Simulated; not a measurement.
# C2HFSe: single points with varied inputs

Aim: run C2HFSe under a spread of inputs, and see what each costs and gives.

Computed with an electronic-structure code, Gaussian basis. Level: the settings change from run to run.

## 1. The geometry

The geometry comes from an earlier relaxation with PBE0-D4 in a triple-zeta def2 set; it is a stationary point.

SMILES `FC1=C[Se]1`, 5 atoms, charge 0, spin multiplicity 1.

Atoms are counted from 1 here; the program's logs count them from 0.

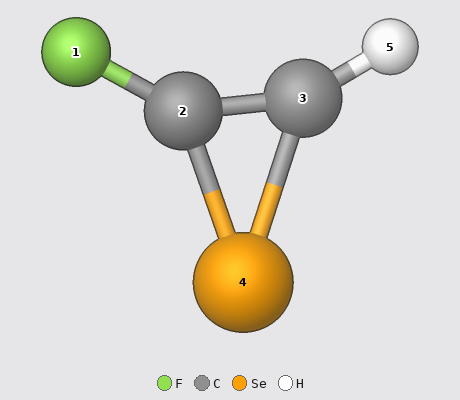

The structure; fluorine green, carbon grey, selenium orange, hydrogen white; atoms are numbered from 1 in the order of the file.

## 2. SPW92/cc-pVDZ

Options: the search for lower states set to light.

Input file in.yaml:

```yaml
crystal:
  periodic: [false, false, false]
  atoms:
    - {symbol: F, position_ang: [-0.351891, -1.459396, 1.110438]}
    - {symbol: C, position_ang: [-0.221321, -0.498080, 0.252905]}
    - {symbol: C, position_ang: [0.468253, 0.517281, -0.085719]}
    - {symbol: Se, position_ang: [-1.110843, 0.136899, -1.318243]}
    - {symbol: H, position_ang: [1.265802, 1.229697, -0.000879]}
basis:
  gaussian: {orbitals: cc-pVDZ}
hamiltonian: {xc: {name: SPW92}}
scf: {lower_state_search: light}
output: {forces: true}
```

On the command line:

```bash
$ dft run in.yaml --threads 2 --pin off --events-out ev --progress --plain --max-ram 4352MiB
```

What it wrote:

```text
Functional definition: SPW92
  name "SPW92"
  cite "Dirac, Proc. Camb. Phil. Soc. 26, 376 (1930) doi:10.1017/S0305004100016108"
  cite "Slater, Phys. Rev. 81, 385 (1951) doi:10.1103/PhysRev.81.385"
  cite "Perdew & Wang, Phys. Rev. B 45, 13244 (1992) doi:10.1103/PhysRevB.45.13244"
  exchange = slater_x
  correlation = pw_c
938 factors; their error is unknown
mean field evaluation 1: about -70016.5797 eV, gradient 5.2e1 eV
mean field evaluation 2: about -69994.5621 eV, gradient 9.2e1 eV
mean field evaluation 4: about -70023.1946 eV, gradient 1.2e1 eV
mean field evaluation 8: about -70023.5069 eV, gradient 1.0e-1 eV
mean field evaluation 16: about -70023.4726 eV, gradient 3.3e-4 eV
mean field -70023.47263953 eV, -2573.3151558884 hartree, gradient 6.2e-5 eV, S^2 0.000000; 0 other end points of the search recorded, 0 dependent functions left out
the calculation of the forces begins
reference -70023.47266072 eV, -2573.3151566670 hartree; 28, 28 occupied and 46, 46 virtual orbitals, 938 factors
Total energy: -70023.47266072 eV, -2573.3151566670 hartree
Atom 0 at    -0.351891    -1.459396     1.110438 Å, force    -0.031561    -0.152854     0.126149 eV/Å
Atom 1 at    -0.221321    -0.498080     0.252905 Å, force    -0.578264    -0.952975     0.387131 eV/Å
Atom 2 at     0.468253     0.517281    -0.085719 Å, force     0.316905     0.563316    -0.254965 eV/Å
Atom 3 at    -1.110843     0.136899    -1.318243 Å, force    -0.250670     0.034942    -0.293667 eV/Å
Atom 4 at     1.265802     1.229697    -0.000879 Å, force     0.543589     0.507571     0.035352 eV/Å
Dipole moment:     0.236022     0.093348     0.146429 e Å
```

Run time: 0.55 s. Hardware: 2 threads of Arm Neoverse V2, shared host.

Largest force 1.180 eV/Å, dipole 1.41 D.

## 3. RPA/def2-mTZVP

Options: coordinates scaled by 1.12, density fitting with cc-pVTZ-jkfit, the search for lower states set to full.

Input file in.yaml:

```yaml
crystal:
  periodic: [false, false, false]
  atoms:
    - {symbol: F, position_ang: [-0.394118, -1.634524, 1.243690]}
    - {symbol: C, position_ang: [-0.247880, -0.557850, 0.283253]}
    - {symbol: C, position_ang: [0.524444, 0.579355, -0.096006]}
    - {symbol: Se, position_ang: [-1.244144, 0.153326, -1.476432]}
    - {symbol: H, position_ang: [1.417698, 1.377260, -0.000985]}
basis:
  gaussian: {orbitals: def2-mTZVP, fitting: {mean_field: cc-pVTZ-jkfit}}
hamiltonian: {xc: {name: HSE06}}
correlation: {method: rpa}
scf: {lower_state_search: full}
```

Same command.

What it wrote, shortened:

```text
Functional definition: HSE06
  name "HSE06"
  cite "Heyd, Scuseria & Ernzerhof, J. Chem. Phys. 118, 8207 (2003) doi:10.1063/1.1564060"
  cite "Krukau, Vydrov, Izmaylov & Scuseria, J. Chem. Phys. 125, 224106 (2006) doi:10.1063/1.2404663"
  cite "Heyd & Scuseria, J. Chem. Phys. 120, 7274 (2004) doi:10.1063/1.1668634"
  cite "Ernzerhof & Perdew, J. Chem. Phys. 109, 3313 (1998) doi:10.1063/1.476928"
  cite "Perdew, Burke & Ernzerhof, Phys. Rev. Lett. 77, 3865 (1996) doi:10.1103/PhysRevLett.77.3865"
  parent pbe
[...]
  # The whole range is PBE's own exchange, as in plane waves. The composition of these papers is wPBEh.
[...]
474 factors; integrals over basis functions are off by at most 1.6e-1 eV
474 factors; integrals over basis functions are off by at most 1.8e-7 eV
[...]
mean field -70140.33278669 eV, -2577.6096870856 hartree, gradient 3.8e-6 eV, S^2 0.000000; 0 other end points of the search recorded, 0 dependent functions left out
12 core orbitals not correlated: weight in the atoms' cores, before any rotation towards them, 1.000 or more for the frozen orbitals, at most 0.000 for the correlated occupied ones
reference -70080.38994890 eV, -2575.4068284276 hartree; 16, 16 occupied and 68, 68 virtual orbitals, 474 factors
Total energy: -70106.91934139 eV, -2576.3817656196 hartree
```

Run time: 2 s. Hardware: 2 threads of Arm Neoverse V2, shared host.

## 4. r2SCAN0/aug-cc-pVDZ

This run has D3(BJ) dispersion, the search for lower states set to light.

Input file in.yaml:

```yaml
crystal:
  periodic: [false, false, false]
  atoms:
    - {symbol: F, position_ang: [-0.351891, -1.459396, 1.110438]}
    - {symbol: C, position_ang: [-0.221321, -0.498080, 0.252905]}
    - {symbol: C, position_ang: [0.468253, 0.517281, -0.085719]}
    - {symbol: Se, position_ang: [-1.110843, 0.136899, -1.318243]}
    - {symbol: H, position_ang: [1.265802, 1.229697, -0.000879]}
basis:
  gaussian: {orbitals: aug-cc-pVDZ}
hamiltonian: {xc: {name: r2SCAN0}, dispersion: d3bj}
scf: {lower_state_search: light}
```

Same command.

What it wrote, shortened:

```text
Warning: the engine holds no damping parameters fitted to this dispersion correction and functional, so the run takes those fitted to r2scan0 beside the three-body term, which d3bj leaves out (hamiltonian.dispersion, under Limitations)
Functional definition: r2SCAN0
  name "r2SCAN0"
  cite "Bursch, Neugebauer, Ehlert & Grimme, J. Chem. Phys. 156, 134105 (2022) doi:10.1063/5.0086040"
  cite "Furness, Kaplan, Ning, Perdew & Sun, J. Phys. Chem. Lett. 11, 8208 (2020) doi:10.1021/acs.jpclett.0c02405"
  cite "Furness, Kaplan, Ning, Perdew & Sun, J. Phys. Chem. Lett. 11, 9248 (2020) doi:10.1021/acs.jpclett.0c03077"
  parent r2scan
[...]
1177 factors; their error is unknown
[...]
mean field -70149.69890099 eV, -2577.9538854378 hartree, gradient 2.1e-5 eV, S^2 0.000000; 0 other end points of the search recorded, 0 dependent functions left out
reference -70149.69891923 eV, -2577.9538861081 hartree; 28, 28 occupied and 86, 86 virtual orbitals, 1177 factors
Total energy: -70149.72813092 eV, -2577.9549596176 hartree
```

It took 2.7 s on 2 threads of Arm Neoverse V2, shared host.

## 5. CAM-B3LYP/def2-mTZVPP

Options: coordinates scaled by 0.92, the search for lower states set to full.

Input file in.yaml:

```yaml
crystal:
  periodic: [false, false, false]
  atoms:
    - {symbol: F, position_ang: [-0.323740, -1.342645, 1.021603]}
    - {symbol: C, position_ang: [-0.203616, -0.458234, 0.232672]}
    - {symbol: C, position_ang: [0.430793, 0.475899, -0.078862]}
    - {symbol: Se, position_ang: [-1.021976, 0.125947, -1.212784]}
    - {symbol: H, position_ang: [1.164538, 1.131321, -0.000809]}
basis:
  gaussian: {orbitals: def2-mTZVPP}
hamiltonian: {xc: {name: CAM-B3LYP}}
scf: {lower_state_search: full}
```

Launched as before.

What it wrote, shortened:

```text
Functional definition: CAM-B3LYP
  name "CAM-B3LYP"
  cite "Yanai, Tew & Handy, Chem. Phys. Lett. 393, 51 (2004) doi:10.1016/j.cplett.2004.06.011"
  cite "Iikura, Tsuneda, Yanai & Hirao, J. Chem. Phys. 115, 3540 (2001) doi:10.1063/1.1383587"
  cite "Becke, Phys. Rev. A 38, 3098 (1988) doi:10.1103/PhysRevA.38.3098"
  cite "Lee, Yang & Parr, Phys. Rev. B 37, 785 (1988) doi:10.1103/PhysRevB.37.785"
  cite "Vosko, Wilk & Nusair, Can. J. Phys. 58, 1200 (1980) doi:10.1139/p80-159"
[...]
  # Exact exchange under (alpha + beta erf(omega r))/r, Becke's under what is left of 1/r.
[...]
974 factors; their error is unknown
225 factors; integrals over basis functions are off by at most 7.5e-6 eV
[...]
mean field -70155.22342070 eV, -2578.1569077925 hartree, gradient 5.2e-5 eV, S^2 0.000000; 0 other end points of the search recorded, 0 dependent functions left out
reference -70155.22351143 eV, -2578.1569111265 hartree; 28, 28 occupied and 75, 75 virtual orbitals, 974 factors
Total energy: -70155.22351143 eV, -2578.1569111265 hartree
```

It took 1.4 s on 2 threads of Arm Neoverse V2, shared host.

## 6. B97/def2-SVPD

This run has atoms shaken by 0.08 Å.

Input file in.yaml:

```yaml
crystal:
  periodic: [false, false, false]
  atoms:
    - {symbol: F, position_ang: [-0.294894, -1.515126, 1.192349]}
    - {symbol: C, position_ang: [-0.106651, -0.572440, 0.310091]}
    - {symbol: C, position_ang: [0.397170, 0.359512, 0.008506]}
    - {symbol: Se, position_ang: [-1.071626, 0.076065, -1.487210]}
    - {symbol: H, position_ang: [1.166461, 1.191028, -0.001591]}
basis:
  gaussian: {orbitals: def2-SVPD}
hamiltonian: {xc: {name: B97}}
```

The command is unchanged.

What it wrote, shortened:

```text
Functional definition: B97
  name "B97"
  cite "Becke, J. Chem. Phys. 107, 8554 (1997) doi:10.1063/1.475007"
[...]
      + integral(e_c_pw_opposite_spin*poly(b97_u_opposite, cos0, cos1, cos2))
1061 factors; their error is unknown
[...]
mean field -70135.46346087 eV, -2577.4307426624 hartree, gradient 4.5e-5 eV, S^2 0.000000; 0 other end points of the search recorded, 0 dependent functions left out
reference -70135.46349431 eV, -2577.4307438914 hartree; 28, 28 occupied and 84, 84 virtual orbitals, 1061 factors
Total energy: -70135.46349431 eV, -2577.4307438914 hartree
```

It took 3.1 s on 2 threads of Arm Neoverse V2, shared host; peak memory 0.26 GiB.

## 7. PBEsol/def2-mTZVP

Set apart from the defaults: charge +1, multiplicity 2, a point charge of 2.00 e beside it, high accuracy, the search for lower states set to off.

Input file in.yaml:

```yaml
crystal:
  periodic: [false, false, false]
  atoms:
    - {symbol: F, position_ang: [-0.351891, -1.459396, 1.110438]}
    - {symbol: C, position_ang: [-0.221321, -0.498080, 0.252905]}
    - {symbol: C, position_ang: [0.468253, 0.517281, -0.085719]}
    - {symbol: Se, position_ang: [-1.110843, 0.136899, -1.318243]}
    - {symbol: H, position_ang: [1.265802, 1.229697, -0.000879]}
basis:
  gaussian: {orbitals: def2-mTZVP, point_charges: [{charge: 2.00, position_ang: [4.221, -0.783, -0.893]}]}
total_charge: 1
magnetization: {spin_polarized: true, initial_magnetization: 1}
hamiltonian: {xc: {name: PBEsol}}
accuracy: high
scf: {lower_state_search: off}
```

The command is unchanged.

What it wrote, shortened:

```text
Functional definition: PBEsol
  name "PBEsol"
  cite "Perdew et al., Phys. Rev. Lett. 100, 136406 (2008) doi:10.1103/PhysRevLett.100.136406"
  cite "Perdew, Burke & Ernzerhof, Phys. Rev. Lett. 77, 3865 (1996) doi:10.1103/PhysRevLett.77.3865"
  parent pbesol
[...]
1804 factors; integrals over basis functions are off by at most 4.3e-9 eV
[...]
mean field -70066.12792409 eV, -2574.8827086830 hartree, gradient 3.6e-8 eV, S^2 0.753111; 0 other end points of the search recorded, 0 dependent functions left out
reference -70066.12792687 eV, -2574.8827087853 hartree; 28, 27 occupied and 68, 69 virtual orbitals, 1804 factors
Total energy: -70066.12792687 eV, -2574.8827087853 hartree
Checks for a lower state left out: stability, starts, cluster_reference, orbital_swaps, neighbouring_geometries, increment
```

Wall time 3 s (2 threads of Arm Neoverse V2, shared host).

⟨S²⟩ 0.753.

## 8. wB97/aug-cc-pVDZ

Set apart from the defaults: multiplicity 3, restricted open-shell orbitals, density fitting with cc-pVTZ-jkfit.

Input file in.yaml:

```yaml
crystal:
  periodic: [false, false, false]
  atoms:
    - {symbol: F, position_ang: [-0.351891, -1.459396, 1.110438]}
    - {symbol: C, position_ang: [-0.221321, -0.498080, 0.252905]}
    - {symbol: C, position_ang: [0.468253, 0.517281, -0.085719]}
    - {symbol: Se, position_ang: [-1.110843, 0.136899, -1.318243]}
    - {symbol: H, position_ang: [1.265802, 1.229697, -0.000879]}
basis:
  gaussian: {orbitals: aug-cc-pVDZ, fitting: {mean_field: cc-pVTZ-jkfit}}
magnetization: {spin_polarized: false, initial_magnetization: 2}
hamiltonian: {xc: {name: wB97}}
output: {forces: true}
```

The command is unchanged.

What it wrote, shortened:

```text
Functional definition: wB97
  name "wB97"
  cite "Chai & Head-Gordon, J. Chem. Phys. 128, 084106 (2008) doi:10.1063/1.2834918"
  cite "Becke, J. Chem. Phys. 107, 8554 (1997) doi:10.1063/1.475007"
[...]
  # The coefficients of nought are those of the uniform gas.
[...]
      + integral(e_c_pw_opposite_spin*poly(b97_u_opposite, 1, cos1, cos2, cos3, cos4))
474 factors; integrals over basis functions are off by at most 2.0e-1 eV
474 factors; integrals over basis functions are off by at most 6.1e-3 eV
[...]
mean field -70153.96239614 eV, -2578.1105659947 hartree, gradient 7.7e-5 eV, S^2 2.000000; 2 other end points of the search recorded, 0 dependent functions left out
[...]
reference -70153.96239282 eV, -2578.1105658726 hartree; 29, 27 occupied and 85, 87 virtual orbitals, 474 factors
Total energy: -70153.96239282 eV, -2578.1105658726 hartree
Atom 0 at    -0.351891    -1.459396     1.110438 Å, force     0.197411    -1.352099     1.597204 eV/Å
Atom 1 at    -0.221321    -0.498080     0.252905 Å, force    -2.735917    -0.652224    -2.139706 eV/Å
Atom 2 at     0.468253     0.517281    -0.085719 Å, force     3.382040     3.105327     0.274647 eV/Å
Atom 3 at    -1.110843     0.136899    -1.318243 Å, force    -1.596289    -1.199435    -0.404705 eV/Å
Atom 4 at     1.265802     1.229697    -0.000879 Å, force     0.752755     0.098431     0.672560 eV/Å
Dipole moment:     0.171113     0.199818    -0.030235 e Å
```

Wall time 8 s (2 threads of Arm Neoverse V2, shared host); peak memory 0.35 GiB.

Largest force 4.600 eV/Å, dipole 1.27 D.

## 9. PBE0/aug-cc-pVTZ

Set apart from the defaults: multiplicity 3, high accuracy.

Changes to in.yaml since step 8:

```diff
@@ -9,5 +9,5 @@
 basis:
-  gaussian: {orbitals: aug-cc-pVDZ, fitting: {mean_field: cc-pVTZ-jkfit}}
-magnetization: {spin_polarized: false, initial_magnetization: 2}
-hamiltonian: {xc: {name: wB97}}
-output: {forces: true}
+  gaussian: {orbitals: aug-cc-pVTZ}
+magnetization: {spin_polarized: true, initial_magnetization: 2}
+hamiltonian: {xc: {name: PBE0}}
+accuracy: high
```

Launched as before.

What it wrote, shortened:

```text
Functional definition: PBE0
  name "PBE0"
  cite "Adamo & Barone, J. Chem. Phys. 110, 6158 (1999) doi:10.1063/1.478522"
  cite "Perdew, Burke & Ernzerhof, Phys. Rev. Lett. 77, 3865 (1996) doi:10.1103/PhysRevLett.77.3865"
  parent pbe
[...]
3194 factors; integrals over basis functions are off by at most 3.9e-9 eV
[...]
mean field -70141.56277188 eV, -2577.6548882077 hartree, gradient 8.8e-8 eV, S^2 2.009659; 2 other end points of the search recorded, 0 dependent functions left out
reference -70141.56277605 eV, -2577.6548883609 hartree; 29, 27 occupied and 191, 193 virtual orbitals, 3194 factors
Total energy: -70141.56277605 eV, -2577.6548883609 hartree
```

Run time: 27 s. Hardware: 2 threads of Arm Neoverse V2, shared host; peak memory 1.5 GiB.

⟨S²⟩ 2.010.

## 10. MP2/STO-3G

Changes to in.yaml since step 9:

```diff
@@ -9,5 +9,5 @@
 basis:
-  gaussian: {orbitals: aug-cc-pVTZ}
-magnetization: {spin_polarized: true, initial_magnetization: 2}
-hamiltonian: {xc: {name: PBE0}}
-accuracy: high
+  gaussian: {orbitals: STO-3G}
+hamiltonian: {xc: {name: HF}}
+correlation: {method: mp2}
+output: {forces: true}
```

Same command.

What it wrote, shortened:

```text
Functional definition: HF
  name "HF"
  cite "Fock, Z. Phys. 61, 126 (1930) doi:10.1007/BF01340294"
  parent pbe
[...]
401 factors; integrals over basis functions are off by at most 2.9e-5 eV
[...]
mean field -69303.06708360 eV, -2546.8407400164 hartree, gradient 1.6e-6 eV, S^2 0.000000; 0 other end points of the search recorded, 0 dependent functions left out; unrestricted orbitals would lower it
12 core orbitals not correlated: weight in the atoms' cores, before any rotation towards them, 1.000 or more for the frozen orbitals, at most 0.000 for the correlated occupied ones
reference -69303.06708360 eV, -2546.8407400164 hartree; 16, 16 occupied and 6, 6 virtual orbitals, 401 factors
second order -4.81889357 eV of doubles, -0.00000000 eV of singles
[...]
Total energy: -69307.88597717 eV, -2547.0178310887 hartree
Atom 0 at    -0.351891    -1.459396     1.110438 Å, force    -0.402865    -2.468326     2.133408 eV/Å
Atom 1 at    -0.221321    -0.498080     0.252905 Å, force    -0.793519    -0.745759    -0.047199 eV/Å
Atom 2 at     0.468253     0.517281    -0.085719 Å, force     0.728363     2.286745    -1.611209 eV/Å
Atom 3 at    -1.110843     0.136899    -1.318243 Å, force    -0.167477     0.487980    -0.675631 eV/Å
Atom 4 at     1.265802     1.229697    -0.000879 Å, force     0.635498     0.439361     0.200631 eV/Å
Dipole moment:     0.204582     0.024511     0.185187 e Å
```

It took 0.25 s on 2 threads of Arm Neoverse V2, shared host.

Largest force 3.287 eV/Å, dipole 1.33 D.

## 11. The runs in one table

| level | charge | multiplicity | geometry | functions | energy (eV) | time |
| --- | --- | --- | --- | --- | --- | --- |
| SPW92/cc-pVDZ | 0 | 1 | relaxed | 74 | -70023.473 | 0.55 s |
| RPA/def2-mTZVP | 0 | 1 | scaled | 96 | -70106.919 | 2 s |
| r2SCAN0/aug-cc-pVDZ | 0 | 1 | relaxed | 114 | -70149.728 | 2.7 s |
| CAM-B3LYP/def2-mTZVPP | 0 | 1 | scaled | 103 | -70155.224 | 1.4 s |
| B97/def2-SVPD | 0 | 1 | shaken | 112 | -70135.463 | 3.1 s |
| PBEsol/def2-mTZVP | 1 | 2 | relaxed, point charge | 96 | -70066.128 | 3 s |
| wB97/aug-cc-pVDZ | 0 | 3 | relaxed | 114 | -70153.962 | 8 s |
| PBE0/aug-cc-pVTZ | 0 | 3 | relaxed | 220 | -70141.563 | 27 s |
| MP2/STO-3G | 0 | 1 | relaxed | 34 | -69307.886 | 0.25 s |

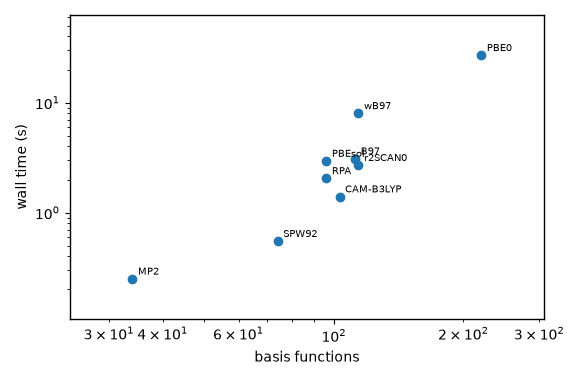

Wall time against the number of basis functions (shared host).

## 12. Results

```
                                         quantity                   value
                                             runs                       9
                                         quickest      MP2/STO-3G, 0.25 s
                                          slowest  PBE0/aug-cc-pVTZ, 27 s
spread of total energies, same state and geometry                841.8 eV
                  dipole, same state and geometry          1.33 to 1.41 D
```

Run time spans a factor of 108, from MP2/STO-3G to PBE0/aug-cc-pVTZ. The jobs differ in tasks and options as well as level. Total energies at one charge and spin differ by 842 eV between levels, so only differences within one level mean anything. At the PBE0-D4/def2-TZVP geometry and in the same state, runs without warnings or point charges leave forces up to 3.29 eV/Å (MP2/STO-3G).
